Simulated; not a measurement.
# Relaxation around Ba on the K site in KF

Ba on the K site in KF, a crystal with space group Fm3̄m: charge state +1, in a supercell of 54 atoms. The atoms were relaxed with PBEsol.

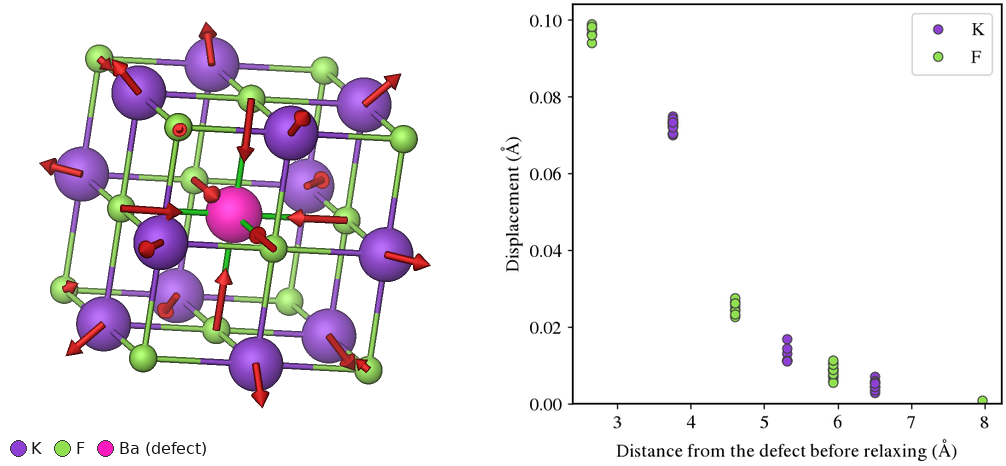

Left: the surroundings of the defect before relaxing, with arrows 15 times as long as the displacements. Right: how far each other atom moves.

The nearest neighbours of the Ba atom are six F. Their distance from it shrinks from 2.65 to 2.56 Å on average. The largest displacement of another atom is 0.10 Å; beyond 5.6 Å, half the shortest distance between a defect and its periodic image, no atom moves by more than 0.02 Å.

The run (relaxation of atoms, PBEsol, K26BaF27, 54 atoms, charge +1, k-mesh 1×1×1, cutoff 420 eV) took 58 s on 4 threads of Intel Xeon Platinum 8259CL at 2.50GHz (Skylake/Cascade Lake), shared host.
